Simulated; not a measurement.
## Geometry relaxation of Cu12Cl (part 1 of 3)

The run: geometry relaxation of Cu12Cl (slab, 13 atoms in the cell). Method and program: DFT PBE, scalar-relativistic, plane waves, PAW, PAW set soft_1, no spin polarisation.

The structure derives from an entry of the Crystallography Open Database. The input holds or restrains some coordinates. Forces given for the steps count only the free coordinates. Figures and captions count atoms from 1; the log counts them from 0 in places.

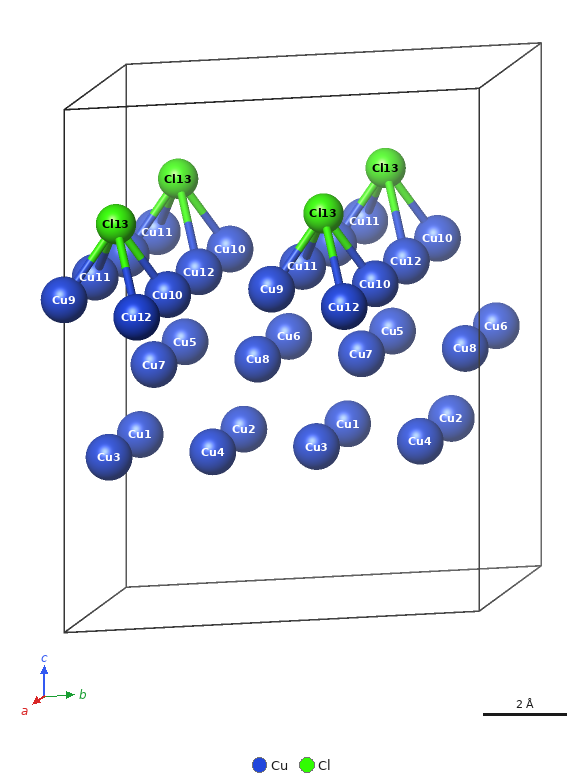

*The input geometry (ball-and-stick view of the 1 × 2 repeat of the cell, with the vacuum cut short, seen slightly off an axis; atoms are numbered from 1 in the order of the input). An atom can appear more than once, as a periodic image.*

Input:
```yaml
crystal:
  lattice:
    - [5.1319544695, 0.0, 0.0]
    - [-2.5659772347, 4.4444029416, 0.0]
    - [0.0, 0.0, 19.6215699677]
  atoms:
    - { symbol: Cu, position: [0.3333333333, 0.1666666667, 0.203857286] }
    - { symbol: Cu, position: [0.3333333333, 0.6666666667, 0.203857286] }
    - { symbol: Cu, position: [0.8333333333, 0.1666666667, 0.203857286] }
    - { symbol: Cu, position: [0.8333333333, 0.6666666667, 0.203857286] }
    - { symbol: Cu, position: [0.1666666667, 0.3333333333, 0.3088787987] }
    - { symbol: Cu, position: [0.1666666667, 0.8333333333, 0.3088787987] }
    - { symbol: Cu, position: [0.6666666667, 0.3333333333, 0.3088787987] }
    - { symbol: Cu, position: [0.6666666667, 0.8333333333, 0.3088787987] }
    - { symbol: Cu, position: [0.0, 0.0, 0.4139103028] }
    - { symbol: Cu, position: [0.0, 0.5, 0.4139103028] }
    - { symbol: Cu, position: [0.5, 0.0, 0.4139103028] }
    - { symbol: Cu, position: [0.5, 0.5, 0.4139103028] }
    - { symbol: Cl, position: [0.0, 0.25, 0.5059096623] }
basis:
  ecutwfc: 420
kpoints:
  mp_grid: { grid: [6, 6, 1] }
hamiltonian:
  xc: pbe
  pseudopotentials: { kind: paw, paw: { folder: soft_1 } }
scf:
  occupations: { method: gaussian, width: 0.1 }
output:
  forces: true
  eigenvalues: true
  write_density: true
  write_potential: true
  elf: true
  volumetric_format: npy
relax:
  adjacent_minimum: "off"
  f_tol: 0.025
  max_steps: 16
  constraints:
    - { sites: [0, 1, 2, 3, 4, 5, 6, 7, 8, 9, 10, 11] }
    - { sites: [12], fix: xy }
efield:
  axis: 3
  dipole_correction: true
  ramp_width: 0.04
```

Run on 4 threads of AMD EPYC 7571, 32 GiB of memory available, shared host.

Command:
```bash
dft run input.yaml --threads 4 --pin off --max-ram 12288MiB --backend cpu --events-out ev --progress --plain --runs-dir out
```

The program's output:
```
Engine: dft, x86_64-unknown-linux-gnu
Pseudopotentials: kind: paw
Pseudopotential: Cu, paw, valence charge 19, recommended cutoff 420 eV (normal), [file]
Pseudopotential: Cl, paw, valence charge 7, recommended cutoff 420 eV (normal), [file]
Functional definition: PBE
  parameter kappa = 0.804
  parameter beta = 0.06672455060314922
  exchange = pbe_x(kappa = kappa, mu = beta*pi^2/3)
  correlation = pbe_c(beta = beta)
Crystal: 13 atoms, lattice volume = 447.538 Å³
Basis set: ecut = 420 eV, 8735 PW (Γ), exchange–correlation on 72×72×270 points (8 copies of the dense FFT grid, shifted against one another)
Bands: 141, of which v1, the nominal top of the filled ones, is band 118 counted from 1 (117 counted from 0)
Symmetry: 2 space group operations
Space group: Cm (ITA 8), of the structure as read, at distance tolerance 7.6e-5 Å
k-points: 13 of 36 (time reversal used)
Non-local potential: Cu, projectors of the file, l = 0: 3, l = 1: 2, l = 2: 3, l = 3: 1
Non-local potential: Cl, projectors of the file, l = 0: 2, l = 1: 2, l = 2: 1
PAW form: soft (Blöchl's): semilocal exchange-correlation on the pseudo side does not see the compensation charge
PAW one-centre angular grid: Cu, 590 points (default); XC on 64 Gauss nodes
PAW one-centre angular grid: Cl, 110 points (default); XC on 64 Gauss nodes
Initial density: superposition of atomic densities (neutral atoms: chi_scale 0, normalization atom)
Initial wavefunctions: pseudopotential atomic-orbital guess
Functional: x = pbe(κ = 0.804, μ = 0.2195149727645171), c = pbe(β = 0.06672455060314922)
SCF iter   1: F=—  HF=-80589.244969 eV  |F-HF|=—  |Δ(HF+E_count)|=         —  Δρ=1.43e-1  dr2=5.63e1  ethr=3.10e-3  p=0.000 e·Å  D=2.30e-5 V/Å  ΔV_dip=-0.00 eV  dr2_dipole=9.84e-3  V_vac-E_F(+/−)=4.37/4.37 eV  ⟨swp⟩=7.7  Hψ=7804  notcnv=0  defer=101
efield: sawtooth ramp at fractional position 0.8349 (placed from the atoms, in the widest stretch of the axis that holds none; the zero of the levels goes with the place), width 0.0400; the density the first Hamiltonian is built on has a dipole p = 0.000 e·Å; the dipole correction subtracts the counter field D = 2.30e-5 V/Å, which shifts the + side's vacuum level by -0.00 eV against the − side's; the planar-averaged density in the ramp window peaks in size at 5.4e-5 e/Å³
preconditioner: auto → LDOS  [metal: Δε(μ)=0.073 eV  Ē_g=7.552 eV  σ=0.100 eV  W_gap=0.37  n_scr=98 (ndim 8)  ℏωp=20.7 eV  f_vac=0.595  D(μ)=8.51/eV (n_scr^D=52)  β→1.0]
SCF iter   2: F=—  HF=-80628.788255 eV  |F-HF|=—  |Δ(HF+E_count)|=    3.95e1  Δρ=2.50e-1  dr2=1.51e2  ethr=3.10e-3  p=0.020 e·Å  D=8.10e-3 V/Å  ΔV_dip=-0.16 eV  dr2_dipole=2.24e-1  V_vac-E_F(+/−)=3.02/3.18 eV  ⟨swp⟩=4.0  Hψ=5705  notcnv=0  defer=201  recentre
SCF iter   3: F=—  HF=-80580.593311 eV  |F-HF|=—  |Δ(HF+E_count)|=    4.82e1  Δρ=4.87e-2  dr2=6.92e0  ethr=3.10e-3  p=-0.079 e·Å  D=-3.21e-2 V/Å  ΔV_dip=0.63 eV  dr2_dipole=5.77e-2  V_vac-E_F(+/−)=5.62/4.99 eV  ⟨swp⟩=4.0  Hψ=4806  notcnv=0  defer=202
SCF iter   4: F=—  HF=-80579.432331 eV  |F-HF|=—  |Δ(HF+E_count)|=    1.16e0  Δρ=1.37e-2  dr2=5.16e-1  ethr=2.95e-3  p=-0.046 e·Å  D=-1.84e-2 V/Å  ΔV_dip=0.36 eV  dr2_dipole=8.81e-3  V_vac-E_F(+/−)=5.10/4.74 eV  ⟨swp⟩=2.1  Hψ=3018  notcnv=0  defer=211
SCF iter   5: F=—  HF=-80579.346670 eV  |F-HF|=—  |Δ(HF+E_count)|=   8.57e-2  Δρ=4.38e-3  dr2=6.98e-2  ethr=2.19e-4  p=-0.045 e·Å  D=-1.81e-2 V/Å  ΔV_dip=0.35 eV  dr2_dipole=5.23e-3  V_vac-E_F(+/−)=5.21/4.85 eV  ⟨swp⟩=2.0  Hψ=3053  notcnv=0  defer=209
SCF iter   6: F=—  HF=-80579.360252 eV  |F-HF|=—  |Δ(HF+E_count)|=   1.36e-2  Δρ=1.77e-3  dr2=1.67e-2  ethr=2.97e-5  p=-0.037 e·Å  D=-1.52e-2 V/Å  ΔV_dip=0.30 eV  dr2_dipole=1.29e-3  V_vac-E_F(+/−)=5.13/4.83 eV  ⟨swp⟩=2.0  Hψ=2513  notcnv=0  defer=209
SCF iter   7: F=—  HF=-80579.362709 eV  |F-HF|=—  |Δ(HF+E_count)|=   2.46e-3  Δρ=7.99e-4  dr2=4.43e-3  ethr=7.11e-6  p=-0.036 e·Å  D=-1.44e-2 V/Å  ΔV_dip=0.28 eV  dr2_dipole=2.68e-4  V_vac-E_F(+/−)=5.11/4.83 eV  ⟨swp⟩=2.0  Hψ=2499  notcnv=0  defer=209
SCF iter   8: F=—  HF=-80579.362727 eV  |F-HF|=—  |Δ(HF+E_count)|=   1.80e-5  Δρ=5.39e-4  dr2=1.79e-3  ethr=1.89e-6  p=-0.034 e·Å  D=-1.39e-2 V/Å  ΔV_dip=0.27 eV  dr2_dipole=8.09e-5  V_vac-E_F(+/−)=5.11/4.83 eV  ⟨swp⟩=2.0  Hψ=2458  notcnv=0  defer=209
SCF iter   9: F=—  HF=-80579.362740 eV  |F-HF|=—  |Δ(HF+E_count)|=   1.31e-5  Δρ=2.18e-4  dr2=4.64e-4  ethr=7.62e-7  p=-0.036 e·Å  D=-1.44e-2 V/Å  ΔV_dip=0.28 eV  dr2_dipole=6.24e-5  V_vac-E_F(+/−)=5.11/4.83 eV  ⟨swp⟩=2.0  Hψ=2227  notcnv=0  defer=209
SCF iter  10: F=—  HF=-80579.362792 eV  |F-HF|=—  |Δ(HF+E_count)|=   5.18e-5  Δρ=1.92e-4  dr2=2.51e-4  ethr=1.97e-7  p=-0.036 e·Å  D=-1.46e-2 V/Å  ΔV_dip=0.29 eV  dr2_dipole=4.19e-5  V_vac-E_F(+/−)=5.12/4.83 eV  ⟨swp⟩=2.0  Hψ=2520  notcnv=0  defer=209
SCF iter  11: F=—  HF=-80579.362802 eV  |F-HF|=—  |Δ(HF+E_count)|=   9.32e-6  Δρ=7.98e-5  dr2=3.67e-5  ethr=1.07e-7  p=-0.036 e·Å  D=-1.46e-2 V/Å  ΔV_dip=0.29 eV  dr2_dipole=6.41e-6  V_vac-E_F(+/−)=5.12/4.83 eV  ⟨swp⟩=1.8  Hψ=1645  notcnv=0  defer=209
SCF iter  12: F=-80579.362810 eV  HF=-80579.362809 eV  |F-HF|=1.13e-6  |Δ(HF+E_count)|=   7.69e-6  Δρ=3.61e-5  dr2=6.37e-6  ethr=6.65e-9  p=-0.036 e·Å  D=-1.46e-2 V/Å  ΔV_dip=0.29 eV  dr2_dipole=6.21e-7  V_vac-E_F(+/−)=5.12/4.83 eV  ⟨swp⟩=22.7  Hψ=19864  notcnv=0
WARN: efield: at this solve's end the planar-averaged density reaches 5.23e-5 e/Å³ inside the ramp window [0.7839, 0.9258] (bound 1e-5 e/Å³), and -5.03e-5 e/Å³ on another of its planes; by the running means of the window's planes the mean density over a ramp is at most 1.09e-5 e/Å³, which is held to the bound (the quickstart, § The vacuum guard, A window that rings); the window's nearer edge stands 5.45 Å from this solve's nearest atom along the axis. Its work functions, free energy, forces, stress, dipole, levels and responses can be off, and this figure does not tell by how much. A short vacuum, a low `basis.ecutwfc` or `basis.ecutrho_ratio` and negative occupations (`scf.occupations.method`) can put density there. See the manual's quickstart, § The vacuum guard
SCF 1 converged in 12 iterations: F = -80579.362810 eV  dr2 = 6.37e-6
  greatest PAW one-centre occupation: 1.000 electrons in one spin orbital (limit 2), on the Cu atom at site 10 (counted from 0), in its partial waves of l = 0
relax step   1: F+E_penalty+E_count = -80579.36281038 eV  Δ(F+E_penalty+E_count) = +0.000e0 eV  max|allowed force component| = 1.102e0 eV/Å  Δτ_max = 0.0000 Å  (12 SCF iters, dr2 threshold 1.56e-5 eV, accepted)
Initial density: handed on by an earlier stage of this run
Initial wavefunctions: those handed on with the density
iter 1 solved again at ethr=5.96e-6 eV; its pass at ethr=3.10e-3 eV (dr2=1.40e-2 eV) is discarded
SCF iter   1: F=—  HF=-80579.404473 eV  |F-HF|=—  |Δ(HF+E_count)|=         —  Δρ=9.78e-4  dr2=1.46e-2  ethr=5.96e-6  p=-0.036 e·Å  D=-1.46e-2 V/Å  ΔV_dip=0.29 eV  dr2_dipole=5.95e-3  V_vac-E_F(+/−)=5.13/4.84 eV  ⟨swp⟩=2.5  Hψ=5311  notcnv=0  defer=209
efield: sawtooth ramp at fractional position 0.8349 (handed on by an earlier solve), width 0.0400; the density the first Hamiltonian is built on has a dipole p = -0.036 e·Å; the dipole correction subtracts the counter field D = -1.46e-2 V/Å, which shifts the + side's vacuum level by +0.29 eV against the − side's; the planar-averaged density in the ramp window peaks in size at 5.2e-5 e/Å³
preconditioner: auto → LDOS  [metal: Δε(μ)=0.004 eV  Ē_g=8.287 eV  σ=0.100 eV  W_gap=0.02  n_scr=98 (ndim 8)  ℏωp=20.7 eV  f_vac=0.597  D(μ)=9.65/eV (n_scr^D=66)  β→1.0]
SCF iter   2: F=—  HF=-80579.402849 eV  |F-HF|=—  |Δ(HF+E_count)|=   1.62e-3  Δρ=5.87e-4  dr2=2.15e-3  ethr=5.96e-6  p=-0.053 e·Å  D=-2.13e-2 V/Å  ΔV_dip=0.42 eV  dr2_dipole=6.26e-5  V_vac-E_F(+/−)=5.24/4.83 eV  ⟨swp⟩=2.1  Hψ=2529  notcnv=0  defer=209
SCF iter   3: F=—  HF=-80579.402950 eV  |F-HF|=—  |Δ(HF+E_count)|=   1.00e-4  Δρ=8.71e-4  dr2=2.40e-3  ethr=9.16e-7  p=-0.048 e·Å  D=-1.95e-2 V/Å  ΔV_dip=0.38 eV  dr2_dipole=2.06e-4  V_vac-E_F(+/−)=5.21/4.83 eV  ⟨swp⟩=3.0  Hψ=3247  notcnv=0  defer=209
SCF iter   4: F=—  HF=-80579.402471 eV  |F-HF|=—  |Δ(HF+E_count)|=   4.79e-4  Δρ=2.12e-4  dr2=2.08e-4  ethr=9.16e-7  p=-0.050 e·Å  D=-2.04e-2 V/Å  ΔV_dip=0.40 eV  dr2_dipole=2.86e-5  V_vac-E_F(+/−)=5.23/4.83 eV  ⟨swp⟩=2.0  Hψ=3063  notcnv=0  defer=209
SCF iter   5: F=—  HF=-80579.402484 eV  |F-HF|=—  |Δ(HF+E_count)|=   1.29e-5  Δρ=1.40e-4  dr2=9.43e-5  ethr=8.84e-8  p=-0.051 e·Å  D=-2.05e-2 V/Å  ΔV_dip=0.40 eV  dr2_dipole=8.32e-6  V_vac-E_F(+/−)=5.23/4.83 eV  ⟨swp⟩=3.3  Hψ=3219  notcnv=0  defer=209
SCF iter   6: F=-80579.402477 eV  HF=-80579.402492 eV  |F-HF|=1.46e-5  |Δ(HF+E_count)|=   7.70e-6  Δρ=5.42e-5  dr2=2.52e-5  ethr=3.23e-8  p=-0.051 e·Å  D=-2.05e-2 V/Å  ΔV_dip=0.40 eV  dr2_dipole=2.67e-6  V_vac-E_F(+/−)=5.23/4.83 eV  ⟨swp⟩=20.7  Hψ=19563  notcnv=0
WARN: efield: at this solve's end the planar-averaged density reaches 5.23e-5 e/Å³ inside the ramp window [0.7839, 0.9258] (bound 1e-5 e/Å³), and -5.02e-5 e/Å³ on another of its planes; by the running means of the window's planes the mean density over a ramp is at most 1.09e-5 e/Å³, which is held to the bound (the quickstart, § The vacuum guard, A window that rings); the window's nearer edge stands 5.41 Å from this solve's nearest atom along the axis. Its work functions, free energy, forces, stress, dipole, levels and responses can be off, and this figure does not tell by how much. A short vacuum, a low `basis.ecutwfc` or `basis.ecutrho_ratio` and negative occupations (`scf.occupations.method`) can put density there. See the manual's quickstart, § The vacuum guard
SCF 2 converged in 6 iterations: F = -80579.402477 eV  dr2 = 2.52e-5
relax step   2: F+E_penalty+E_count = -80579.40247708 eV  Δ(F+E_penalty+E_count) = -3.967e-2 eV  max|allowed force component| = 6.647e-1 eV/Å  Δτ_max = 0.0451 Å  (6 SCF iters, dr2 threshold 7.59e-5 eV, accepted)
```

Timing: the PBE relaxation behind this (13 atoms in its input) took 4 min on 4 threads of AMD EPYC 7571. The machine was shared with other jobs. The program was a development build.
